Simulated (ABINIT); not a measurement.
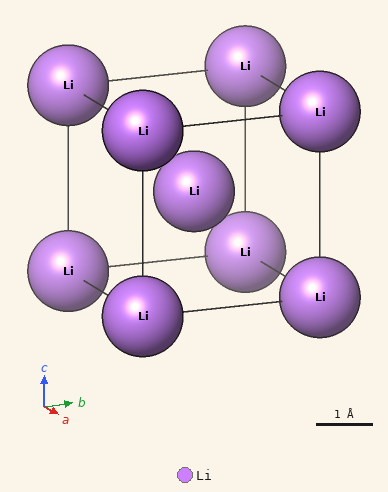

**Figure 1.** The structure as given in the input (spheres-only view of the cell 2 times as large as that of the calculation, set on its symmetry axes, seen slightly off an axis). An atom can appear more than once, as a periodic image.

## Elastic calculation of Li (part 1 of 2)

The run: elastic calculation of Li (Im-3m, 1 atom in the cell). Method and program: Kohn-Sham DFT of a periodic cell, PBE, PseudoDojo NC SR PBE v0.4 stringent, no spin polarisation (ABINIT 10.8.3).

The structure derives from an entry of the Crystallography Open Database.

Input:
```
ndtset 2

pp_dirpath "./"
pseudos "Li.upf"

acell 2.9785395829 2.9785395829 2.9785395829 Angstrom
rprim
    -0.5773502692     0.5773502692     0.5773502692
     0.5773502692    -0.5773502692     0.5773502692
     0.5773502692     0.5773502692    -0.5773502692
ntypat 1
znucl 3
natom 1
typat 1
chkprim 0
chksymtnons 0
tolsym 1.0e-6
xred
            0.0            0.0            0.0

ecut 1306.146540 eV
ecutsm 0.5

ngkpt 16 16 16
nshiftk 1
shiftk 0.0 0.0 0.0

ixc 11

nband 10
occopt 6
tsmear 0.2 eV

nstep 80

prteig 0
prtebands 0
prtwf 0
prtden 0
prtpot 0

kptopt1 1
tolvrs1 1.0e-15
prtwf1 1
tolwfr1 1.0e-14
nbdbuf1 4
nline1 6

rfphon2 1
rfstrs2 3
rfatpol2 1 1
rfdir2 1 1 1
getwfk2 1
kptopt2 2
nqpt2 1
qpt2 0.0 0.0 0.0
tolvrs2 1.0e-8
```

File mrgddb.in:
```
merged_DDB
Li
2
runo_DS1_DDB
runo_DS2_DDB
```

File anaddb.abi:
```
ddb_filepath "merged_DDB"
output_file "anaddb.abo"
outdata_prefix "ana"
asr 2
chneut 0
dipdip 0
dieflag 0
enunit 0
elaflag 5
instrflag 1
eivec 1
nph1l 1
qph1l 0.0 0.0 0.0 1.0
```

Run on 4 threads of AMD EPYC (Zen 5), 32 GiB of memory available, shared host.

Command:
```bash
mpirun --bind-to none -np 4 abinit run.abi > log 2>&1
mrgddb < mrgddb.in > mrgddb.log 2>&1
anaddb anaddb.abi > anaddb.log 2>&1
```

The program's output:
```
.Version 10.8.3 of ABINIT
 DATASET    1 : space group Im -3 m (#229); Bravais cI (body-center cubic)
================================================================================
 Values of the parameters that define the memory need for DATASET  1.
     intxc =       0    ionmov =       0      iscf =       7    lmnmax =       4
     lnmax =       4     mgfft =      36  mpssoang =       2    mqgrid =    3001
     natom =       1  nloc_mem =       1    nspden =       1   nspinor =       1
    nsppol =       1      nsym =      48    n1xccc =       0    ntypat =       1
    occopt =       6   xclevel =       2
       mpw =        2210          nfft =       46656          nkpt =         145
================================================================================
================================================================================

 DATASET    2 : space group Im -3 m (#229); Bravais cI (body-center cubic)
================================================================================
 Values of the parameters that define the memory need for DATASET  2 (RF).
     intxc =       0      iscf =       7    lmnmax =       4     lnmax =       4
     mgfft =      36  mpssoang =       2    mqgrid =    3001     natom =       1
  nloc_mem =       1    nspden =       1   nspinor =       1    nsppol =       1
      nsym =      48    n1xccc =       0    ntypat =       1    occopt =       6
   xclevel =       2
      nfft =       46656          nkpt =        2052
================================================================================
================================================================================

--------------------------------------------------------------------------------
------------- Echo of variables that govern the present computation ------------
--------------------------------------------------------------------------------
 -outvars: echo values of preprocessed input variables --------
            acell      5.6286240669E+00  5.6286240669E+00  5.6286240669E+00 Bohr
              amu      6.94100000E+00
          chkprim           0
      chksymtnons           0
             ecut      4.80000000E+01 Hartree
           ecutsm      5.00000000E-01 Hartree
           getwfk1          0
           getwfk2          1
                       outvar_i_n : Printing only first  50 k-points.
              ixc          11
           jdtset        1    2
                       outvar_i_n : Printing only first  50 k-points.
           kptopt1          1
           kptopt2          2
         kptrlatt       16    0    0      0   16    0      0    0   16
          kptrlen      9.00579851E+01
            natom           1
            nband1         10
            nband2         10
           nbdbuf1          4
           nbdbuf2          2
           ndtset           2
            ngfft          36      36      36
             nkpt1        145
             nkpt2       2052
            nline1          6
            nline2          4
             nqpt1          0
             nqpt2          1
            nstep          80
             nsym          48
           ntypat           1
                       prtocc : prtvol=0, do not print more k-points.
                       prtocc : prtvol=0, do not print more k-points.
           occopt           6
        optdriver1          0
        optdriver2          1
           prtden           0
        prtebands           0
           prteig           0
            prtwf1          1
            prtwf2          0
           rfphon1          0
           rfphon2          1
           rfstrs1          0
           rfstrs2          3
            rprim     -5.7735026920E-01  5.7735026920E-01  5.7735026920E-01
                       5.7735026920E-01 -5.7735026920E-01  5.7735026920E-01
                       5.7735026920E-01  5.7735026920E-01 -5.7735026920E-01
          spgroup         229
           tolsym      1.00000000E-06
           tolvrs1     1.00000000E-15
           tolvrs2     1.00000000E-08
           tolwfr1     1.00000000E-14
           tolwfr2     0.00000000E+00
           tsmear      7.34986444E-03 Hartree
            typat      1
                       outvars : Printing only first  50 k-points.
            znucl        3.00000

================================================================================

 chkinp: Checking input parameters for consistency, jdtset=   1.

 chkinp: Checking input parameters for consistency, jdtset=   2.

================================================================================
== DATASET  1 ==================================================================

--- !DatasetInfo
iteration_state: {dtset: 1, }
dimensions: {natom: 1, nkpt: 145, mband: 10, nsppol: 1, nspinor: 1, nspden: 1, mpw: 2210, }
cutoff_energies: {ecut:  48.0, pawecutdg:  -1.0, }
electrons: {nelect:   3.00000000E+00, charge:   0.00000000E+00, occopt:   6.00000000E+00, tsmear:   7.34986444E-03, }
meta: {optdriver: 0, ionmov: 0, optcell: 0, iscf: 7, paral_kgb: 0, }
...

 Exchange-correlation functional for the present dataset will be:
  GGA: Perdew-Burke-Ernzerhof functional - ixc=11
  J.P.Perdew, K.Burke, M.Ernzerhof, PRL 77, 3865 (1996)

 Real(R)+Recip(G) space primitive vectors, cartesian coordinates (Bohr,Bohr^-1):
 R(1)= -3.2496876  3.2496876  3.2496876  G(1)=  0.0000000  0.1538609  0.1538609
 R(2)=  3.2496876 -3.2496876  3.2496876  G(2)=  0.1538609  0.0000000  0.1538609
 R(3)=  3.2496876  3.2496876 -3.2496876  G(3)=  0.1538609  0.1538609  0.0000000
 Unit cell volume ucvol=  1.3727291E+02 bohr^3
 Angles (23,13,12)=  1.09471221E+02  1.09471221E+02  1.09471221E+02 degrees

 getcut: wavevector=  0.0000  0.0000  0.0000  ngfft=  36  36  36
         ecut(hartree)=     48.000   => boxcut(ratio)=   2.05076

--- Pseudopotential description ------------------------------------------------
- pspini: atom type   1  psp file is ./Li.upf
   3.00000   3.00000  171031                  znucl, zion, pspdat
12 -101130 1 -1 1944                          pspcod,pspxc,lmax,lloc,mmax
     nproj     2     2

   5.45380039E+00                                ecore*ucvol(ha*bohr**3)
--------------------------------------------------------------------------------

================================================================================

--- !BeginCycle
iteration_state: {dtset: 1, }
solver: {iscf: 7, nstep: 80, nline: 6, wfoptalg: 0, }
tolerances: {tolwfr: 1.00E-14, tolvrs: 1.00E-15, }
...

     iter   Etot(hartree)      deltaE(h)  residm     vres2
 ETOT  1  -7.3045667088012    -7.305E+00 2.633E-02 5.634E-01
 ETOT  2  -7.3076784617341    -3.112E-03 4.662E-08 3.161E-03
 ETOT  3  -7.3076785309667    -6.923E-08 2.381E-08 1.381E-04
 ETOT  4  -7.3076785346838    -3.717E-09 2.162E-09 2.575E-06
 ETOT  5  -7.3076785347314    -4.754E-11 1.401E-11 2.343E-07
 ETOT  6  -7.3076785347354    -3.984E-12 2.894E-12 2.112E-09
 ETOT  7  -7.3076785347356    -2.771E-13 2.598E-14 9.796E-12
 ETOT  8  -7.3076785347363    -6.972E-13 6.751E-15 3.204E-14
 ETOT  9  -7.3076785347361     2.371E-13 6.830E-15 2.264E-16

 At SCF step    9  max residual=  6.83E-15 < tolwfr=  1.00E-14 AND vres2   =  2.26E-16 < tolvrs=  1.00E-15 =>converged.

 Cartesian components of stress tensor (hartree/bohr^3)
  sigma(1 1)=  1.54552133E-06  sigma(3 2)=  0.00000000E+00
  sigma(2 2)=  1.54552133E-06  sigma(3 1)=  0.00000000E+00
  sigma(3 3)=  1.54552133E-06  sigma(2 1)=  0.00000000E+00

--- !ResultsGS
iteration_state: {dtset: 1, }
comment   : Summary of ground state results
lattice_vectors:
- [ -3.2496876,   3.2496876,   3.2496876, ]
- [  3.2496876,  -3.2496876,   3.2496876, ]
- [  3.2496876,   3.2496876,  -3.2496876, ]
lattice_lengths: [   5.62862,    5.62862,    5.62862, ]
lattice_angles: [109.471, 109.471, 109.471, ] # degrees, (23, 13, 12)
lattice_volume:   1.3727291E+02
convergence: {deltae:  2.371E-13, res2:  2.264E-16, residm:  6.830E-15, diffor: null, }
etotal    :  -7.30767853E+00
entropy   :   0.00000000E+00
fermie    :   2.01456721E-02
cartesian_stress_tensor: # hartree/bohr^3
- [  1.54552133E-06,   0.00000000E+00,   0.00000000E+00, ]
- [  0.00000000E+00,   1.54552133E-06,   0.00000000E+00, ]
- [  0.00000000E+00,   0.00000000E+00,   1.54552133E-06, ]
pressure_GPa:  -4.5471E-02
xred      :
- [  0.0000E+00,   0.0000E+00,   0.0000E+00, Li]
cartesian_forces: # hartree/bohr
- [ -0.00000000E+00,  -0.00000000E+00,  -0.00000000E+00, ]
force_length_stats: {min:   0.00000000E+00, max:   0.00000000E+00, mean:   0.00000000E+00, }
...

 Integrated electronic density in atomic spheres:
 ------------------------------------------------
 Atom  Sphere_radius  Integrated_density
    1        2.00000          2.18229569
================================================================================

 ----iterations are completed or convergence reached----

 Mean square residual over all n,k,spin=   62.721E-17; max=  68.305E-16
 reduced coordinates (array xred) for    1 atoms
       0.000000000000      0.000000000000      0.000000000000
 rms dE/dt=  0.0000E+00; max dE/dt=  0.0000E+00; dE/dt below (all hartree)
    1       0.000000000000      0.000000000000      0.000000000000

 cartesian coordinates (angstrom) at end:
    1      0.00000000000000     0.00000000000000     0.00000000000000

 cartesian forces (hartree/bohr) at end:
    1     -0.00000000000000    -0.00000000000000    -0.00000000000000
 frms,max,avg= 0.0000000E+00 0.0000000E+00   0.000E+00  0.000E+00  0.000E+00 h/b

 cartesian forces (eV/Angstrom) at end:
    1     -0.00000000000000    -0.00000000000000    -0.00000000000000
 frms,max,avg= 0.0000000E+00 0.0000000E+00   0.000E+00  0.000E+00  0.000E+00 e/A
 length scales=  5.628624066857  5.628624066857  5.628624066857 bohr
              =  2.978539582900  2.978539582900  2.978539582900 angstroms
 Fermi (or HOMO) energy (hartree) =   0.02015   Average Vxc (hartree)=  -0.25512
 Eigenvalues (hartree) for nkpt= 145  k points:
 kpt#   1, nband= 10, wtk=  0.00024, kpt=  0.0000  0.0000  0.0000 (reduced coord)
  -1.68889   -0.11057    0.55603    0.55603    0.55603    0.73131    0.73131    0.73131
   0.76654    0.76654
      occupation numbers for kpt#   1
   2.00000    2.00000    0.00000    0.00000    0.00000    0.00000    0.00000    0.00000
   0.00000    0.00000
 prteigrs : prtvol=0 or 1, do not print more k-points.

--- !EnergyTerms
iteration_state     : {dtset: 1, }
comment             : Components of total free energy in Hartree
kinetic             :  5.68285619517958E+00
hartree             :  1.91220782412862E+00
xc                  : -1.72826031000313E+00
Ewald energy        : -2.51971149794007E+00
psp_core            :  3.97296189072059E-02
local_psp           : -6.51471175077967E+00
non_local_psp       : -4.17976853608271E+00
internal            : -7.30765845659017E+00
'-kT*entropy'       : -2.00781459293388E-05
total_energy        : -7.30767853473610E+00
total_energy_eV     : -1.98852063170169E+02
band_energy         : -3.40693347065712E+00
...

 Cartesian components of stress tensor (hartree/bohr^3)
  sigma(1 1)=  1.54552133E-06  sigma(3 2)=  0.00000000E+00
  sigma(2 2)=  1.54552133E-06  sigma(3 1)=  0.00000000E+00
  sigma(3 3)=  1.54552133E-06  sigma(2 1)=  0.00000000E+00

-Cartesian components of stress tensor (GPa)         [Pressure= -4.5471E-02 GPa]
- sigma(1 1)=  4.54708074E-02  sigma(3 2)=  0.00000000E+00
- sigma(2 2)=  4.54708074E-02  sigma(3 1)=  0.00000000E+00
- sigma(3 3)=  4.54708074E-02  sigma(2 1)=  0.00000000E+00

================================================================================
== DATASET  2 ==================================================================

--- !DatasetInfo
iteration_state: {dtset: 2, }
dimensions: {natom: 1, nkpt: 2052, mband: 10, nsppol: 1, nspinor: 1, nspden: 1, mpw: 2214, }
cutoff_energies: {ecut:  48.0, pawecutdg:  -1.0, }
electrons: {nelect:   3.00000000E+00, charge:   0.00000000E+00, occopt:   6.00000000E+00, tsmear:   7.34986444E-03, }
meta: {optdriver: 1, rfphon: 1, rfstrs: 3, }
...

 mkfilename : getwfk/=0, take file _WFK from output of DATASET   1.

 Exchange-correlation functional for the present dataset will be:
  GGA: Perdew-Burke-Ernzerhof functional - ixc=11
  J.P.Perdew, K.Burke, M.Ernzerhof, PRL 77, 3865 (1996)

 Real(R)+Recip(G) space primitive vectors, cartesian coordinates (Bohr,Bohr^-1):
 R(1)= -3.2496876  3.2496876  3.2496876  G(1)=  0.0000000  0.1538609  0.1538609
 R(2)=  3.2496876 -3.2496876  3.2496876  G(2)=  0.1538609  0.0000000  0.1538609
 R(3)=  3.2496876  3.2496876 -3.2496876  G(3)=  0.1538609  0.1538609  0.0000000
 Unit cell volume ucvol=  1.3727291E+02 bohr^3
 Angles (23,13,12)=  1.09471221E+02  1.09471221E+02  1.09471221E+02 degrees
 setup1 : take into account q-point for computing boxcut.

 getcut: wavevector=  0.0000  0.0000  0.0000  ngfft=  36  36  36
         ecut(hartree)=     48.000   => boxcut(ratio)=   2.05076
--------------------------------------------------------------------------------

 symkchk : k-point set has full space-group symmetry.

 ==>  initialize data related to q vector <==
```
